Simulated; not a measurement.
# BSiP+ (quartet): the correlation ladder, cc-pVDZ, part 2 of 2

Gaussian basis; cc-pVDZ, core rule «outside noble gas», up to 11 orbitals frozen. The steps go on from the part before.

## Step 10: CASSCF and MRCISD+Q(relaxed), 9 electrons in 11 orbitals

The input, in.yaml:

```yaml
crystal:
  periodic: [false, false, false]
  atoms:
    - {symbol: B, position_ang: [0.000000, 0.000000, 1.909700]}
    - {symbol: Si, position_ang: [0.000000, 0.000000, 0.048400]}
    - {symbol: P, position_ang: [0.000000, 0.000000, -1.958100]}
basis:
  gaussian: {orbitals: cc-pVDZ}
total_charge: 1
magnetization: {spin_polarized: false, initial_magnetization: 3}
correlation: {method: fic_mrcisd_q_relaxed, electrons: outside_noble_gas, active_space: {window: {electrons: 9, orbitals: 11}, shells: [{species: B, l: s, shell: 2}, {species: B, l: p, shell: 2}, {species: P, l: p, shell: 3}, {species: Si, l: s, shell: 3}, {species: Si, l: p, shell: 3}]}}
```

Started as:

```sh
dft run in.yaml --threads 1 --pin off --events-out ev --progress --plain --max-ram 2393MiB
```

Standard output (excerpt; [...] marks lines left out):

```text
Functional definition: HF
  name "HF"
  cite "Fock, Z. Phys. 61, 126 (1930) doi:10.1007/BF01340294"
  parent pbe
[...]
911 factors; integrals over basis functions are off by at most 1.4e-7 eV
[...]
mean field -17792.93355261 eV, -653.8782475750 hartree, gradient 2.5e-6 eV, S^2 3.750000; 12 other end points of the search recorded, 0 dependent functions left out
reference -17792.93355261 eV, -653.8782475750 hartree; 18, 15 occupied and 32, 35 virtual orbitals, 911 factors
state -17795.74711878 eV, -653.9816442244 hartree
contracted CI cycle   1: correlation 0.00000000 eV, 0.0000000000 hartree, residual 1.36e1 eV
contracted CI cycle   2: correlation -3.78316788 eV, -0.1390288551 hartree, residual 2.74e0 eV
contracted CI cycle   3: correlation -3.93226753 eV, -0.1445081664 hartree, residual 7.93e-1 eV
contracted CI cycle   4: correlation -3.94429579 eV, -0.1449501966 hartree, residual 3.39e-1 eV
contracted CI cycle   5: correlation -3.94667056 eV, -0.1450374680 hartree, residual 1.68e-1 eV
contracted CI cycle   6: correlation -3.94718924 eV, -0.1450565291 hartree, residual 9.55e-2 eV
contracted CI cycle   7: correlation -3.94735643 eV, -0.1450626731 hartree, residual 5.15e-2 eV
contracted CI cycle   8: correlation -3.94740645 eV, -0.1450645116 hartree, residual 2.71e-2 eV
contracted CI cycle   9: correlation -3.94742081 eV, -0.1450650391 hartree, residual 1.55e-2 eV
contracted CI cycle  10: correlation -3.94742478 eV, -0.1450651852 hartree, residual 8.44e-3 eV
contracted CI cycle  11: correlation -3.94742601 eV, -0.1450652303 hartree, residual 4.44e-3 eV
contracted CI cycle  12: correlation -3.94742638 eV, -0.1450652437 hartree, residual 2.12e-3 eV
contracted CI cycle  13: correlation -3.94742646 eV, -0.1450652468 hartree, residual 1.13e-3 eV
state -17795.74711878 eV, -653.9816442244 hartree; corrected -17800.05950793 eV, -654.1401216026 hartree
Total energy: -17800.05950793 eV, -654.1401216026 hartree
Checks for a lower state left out: starts, orbital_swaps
```

Run time: 30 s. Hardware: 1 thread of Arm Neoverse V1, shared host; peak memory 0.95 GiB.

From the report: 19,010 determinants; active occupations 1.97, 1.94, 1.40, 1.40, 1.00, 0.57, 0.57, 0.05, 0.04, 0.04, 0.01.

## Step 11: CASSCF and NEVPT2, 9 electrons in 11 orbitals

The input, in.yaml:

```yaml
crystal:
  periodic: [false, false, false]
  atoms:
    - {symbol: B, position_ang: [0.000000, 0.000000, 1.909700]}
    - {symbol: Si, position_ang: [0.000000, 0.000000, 0.048400]}
    - {symbol: P, position_ang: [0.000000, 0.000000, -1.958100]}
basis:
  gaussian: {orbitals: cc-pVDZ}
total_charge: 1
magnetization: {spin_polarized: false, initial_magnetization: 3}
correlation: {method: sc_nevpt2, electrons: outside_noble_gas, active_space: {window: {electrons: 9, orbitals: 11}, shells: [{species: B, l: s, shell: 2}, {species: B, l: p, shell: 2}, {species: P, l: p, shell: 3}, {species: Si, l: s, shell: 3}, {species: Si, l: p, shell: 3}]}}
```

Same command.

Standard output (excerpt; [...] marks lines left out):

```text
Functional definition: HF
  name "HF"
  cite "Fock, Z. Phys. 61, 126 (1930) doi:10.1007/BF01340294"
  parent pbe
[...]
911 factors; integrals over basis functions are off by at most 1.4e-7 eV
[...]
mean field -17792.93355261 eV, -653.8782475750 hartree, gradient 2.5e-6 eV, S^2 3.750000; 12 other end points of the search recorded, 0 dependent functions left out
reference -17792.93355261 eV, -653.8782475750 hartree; 18, 15 occupied and 32, 35 virtual orbitals, 911 factors
state -17795.74711878 eV, -653.9816442244 hartree
state -17795.74711878 eV, -653.9816442244 hartree; corrected -17799.07988409 eV, -654.1041210906 hartree
Total energy: -17799.07988409 eV, -654.1041210906 hartree
Checks for a lower state left out: starts, orbital_swaps
```

Run time: 17 s. Hardware: 1 thread of Arm Neoverse V1, shared host.

From the report: 19,010 determinants; active occupations 1.97, 1.94, 1.40, 1.40, 1.00, 0.57, 0.57, 0.05, 0.04, 0.04, 0.01.

## Step 12: How many determinants matter

Natural occupations of the CASSCF valence state about the gap (report; correlated orbitals 1 to 10): 1.968, 1.941, 1.398, 1.398, 0.996, 0.574, 0.574, 0.054, 0.043, 0.043. The count of effectively unpaired electrons, Σ n²(2 − n)², is 3.80; a single determinant of this spin has 3.

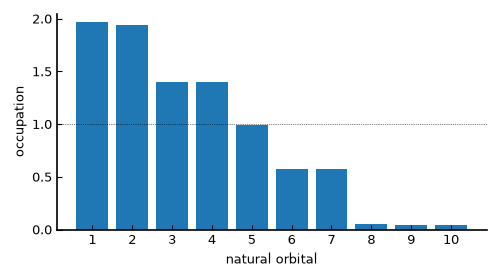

Natural occupations of the CASSCF valence state.

## Step 13: All levels against the top one

No level here is safe as a reference; RCCSDT(Q) serves as a yardstick only. Rows without a time are mean-field rows or come out of runs for another level: lower rungs of the coupled-cluster runs, CASSCF and MRCISD of the multireference runs, or the Hartree-Fock search.

```
                   method  energy from the lowest ROHF (meV)  from RCCSDT(Q) (meV)     time
                      ROHF                               0.0               +7084.3         
                      UHF                            -345.1               +6739.2      3 s
                     RMP2                           -5316.2               +1768.1         
                     UMP2                           -4972.5               +2111.8         
                     CISD                           -5758.6               +1325.7     10 s
                    RCCSD                           -6386.7                +697.6         
                    UCCSD                           -6359.7                +724.6         
                 RCCSD(T)                           -6785.7                +298.6     15 s
                 UCCSD(T)                           -6738.7                +345.6     21 s
                  BCCD(T)                           -6786.1                +298.2     16 s
                   RCCSDT                           -6960.6                +123.7         
                   UCCSDT                           -6945.5                +138.8         
                RCCSDT(Q)                           -7084.3                     0     64 s
                UCCSDT(Q)                           -7079.0                  +5.3  1.8 min
           CASSCF valence                           -2813.6               +4270.7         
           NEVPT2 valence                           -6146.4                +937.9     17 s
           MRCISD valence                           -6740.9                +343.4         
         MRCISD+Q valence                           -7099.1                 -14.8     24 s
MRCISD+Q(relaxed) valence                           -7126.0                 -41.7     30 s
```

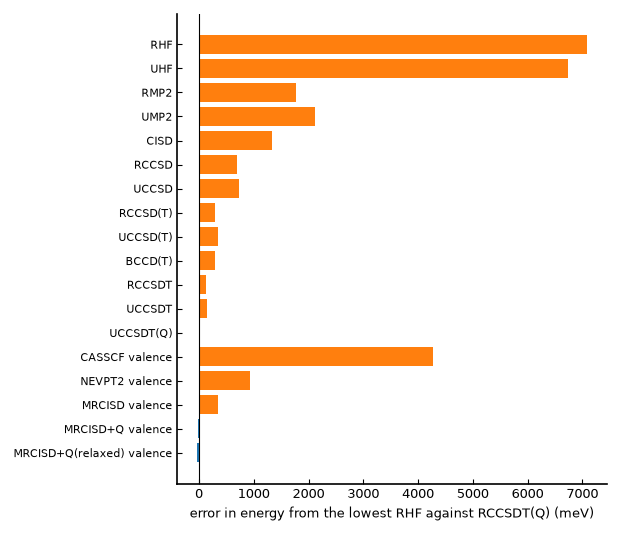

Deviations from RCCSDT(Q), method by method.

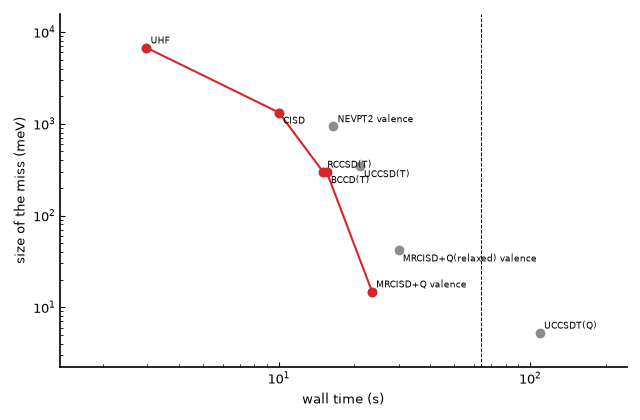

Miss against cost. Red marks the levels that no quicker level drawn beats (of those quicker than the yardstick), and the dashed line is the time of RCCSDT(Q). Times are from a shared host.

The program flags RCCSDT(Q), UCCSDT(Q) as in doubt (see the logs), so the zero of the table is itself unsure.

## Step 14: Results

This closing draws on all 2 parts.

| quantity | value |
| --- | --- |
| RCCSDT(Q) from the ROHF energy | -7.0843 eV |
| RMP2 from RCCSDT(Q) | +1768.1 meV |
| UMP2 from RCCSDT(Q) | +2111.8 meV |
| RCCSD from RCCSDT(Q) | +697.6 meV |
| RCCSD(T) from RCCSDT(Q) | +298.6 meV |
| UCCSD(T) from RCCSDT(Q) | +345.6 meV |
| UCCSDT(Q) from RCCSDT(Q) | +5.3 meV |
| NEVPT2 valence from RCCSDT(Q) | +937.9 meV |
| MRCISD+Q valence from RCCSDT(Q) | -14.8 meV |
| MRCISD+Q(relaxed) valence from RCCSDT(Q) | -41.7 meV |
| T1 diagnostic | 0.043 |
| effectively unpaired electrons | 3.80 |

RCCSD(T) lands +298.6 meV from the yardstick (4.2 % of the correlation energy). CCSD(T) misses by +298.6 meV on the restricted determinant and by +345.6 meV on the unrestricted one; the two need not hold the same state or core. The occupations show static correlation (3.80 effectively unpaired electrons where one determinant has 3). Coupled cluster took another determinant than the lowest Hartree-Fock one. Warnings: spin contamination; coupled cluster took another determinant than the lowest.

With open shells the CI space here admits some higher excitations, so it is larger than plain CISD.
